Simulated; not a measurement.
# Phonon dispersion of MgAu

MgAu, cubic, space group Pm3̄m (No. 221), with a = 3.257 Å. The plot shows phonons computed with PBEsol by linear response on a 4 × 4 × 4 mesh of wavevectors, at the computed lattice constants. Acoustic and optical branches have colours of their own.

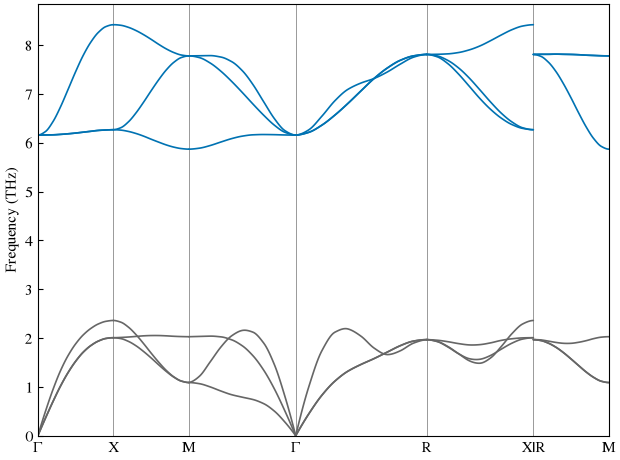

## Exercises

1. How many atoms does the primitive cell hold, judging by the number of branches?
2. What is the highest frequency on the path, in THz and in meV?
3. Which of the acoustic branches coincide along a line from Γ?
4. What do the slopes of the acoustic branches at Γ tell?

## Answers

1. Two: there are 6 branches, three for each atom.
2. 8.42 THz, which is 34.8 meV.
3. Along Γ–X, for example, the two lowest branches coincide: they are the transverse acoustic pair, which reaches 2.01 THz at X.
4. The slopes of the acoustic branches next to Γ give speeds of sound towards X of 2.3 km/s for the two transverse waves and 3.2 km/s for the longitudinal one.

Run time: 9.3 min on 4 threads of Arm Neoverse V1, shared host (DFPT phonons, PBEsol, MgAu, 2 atoms, k-mesh 16×16×16, cutoff 420 eV, q-mesh 4×4×4).
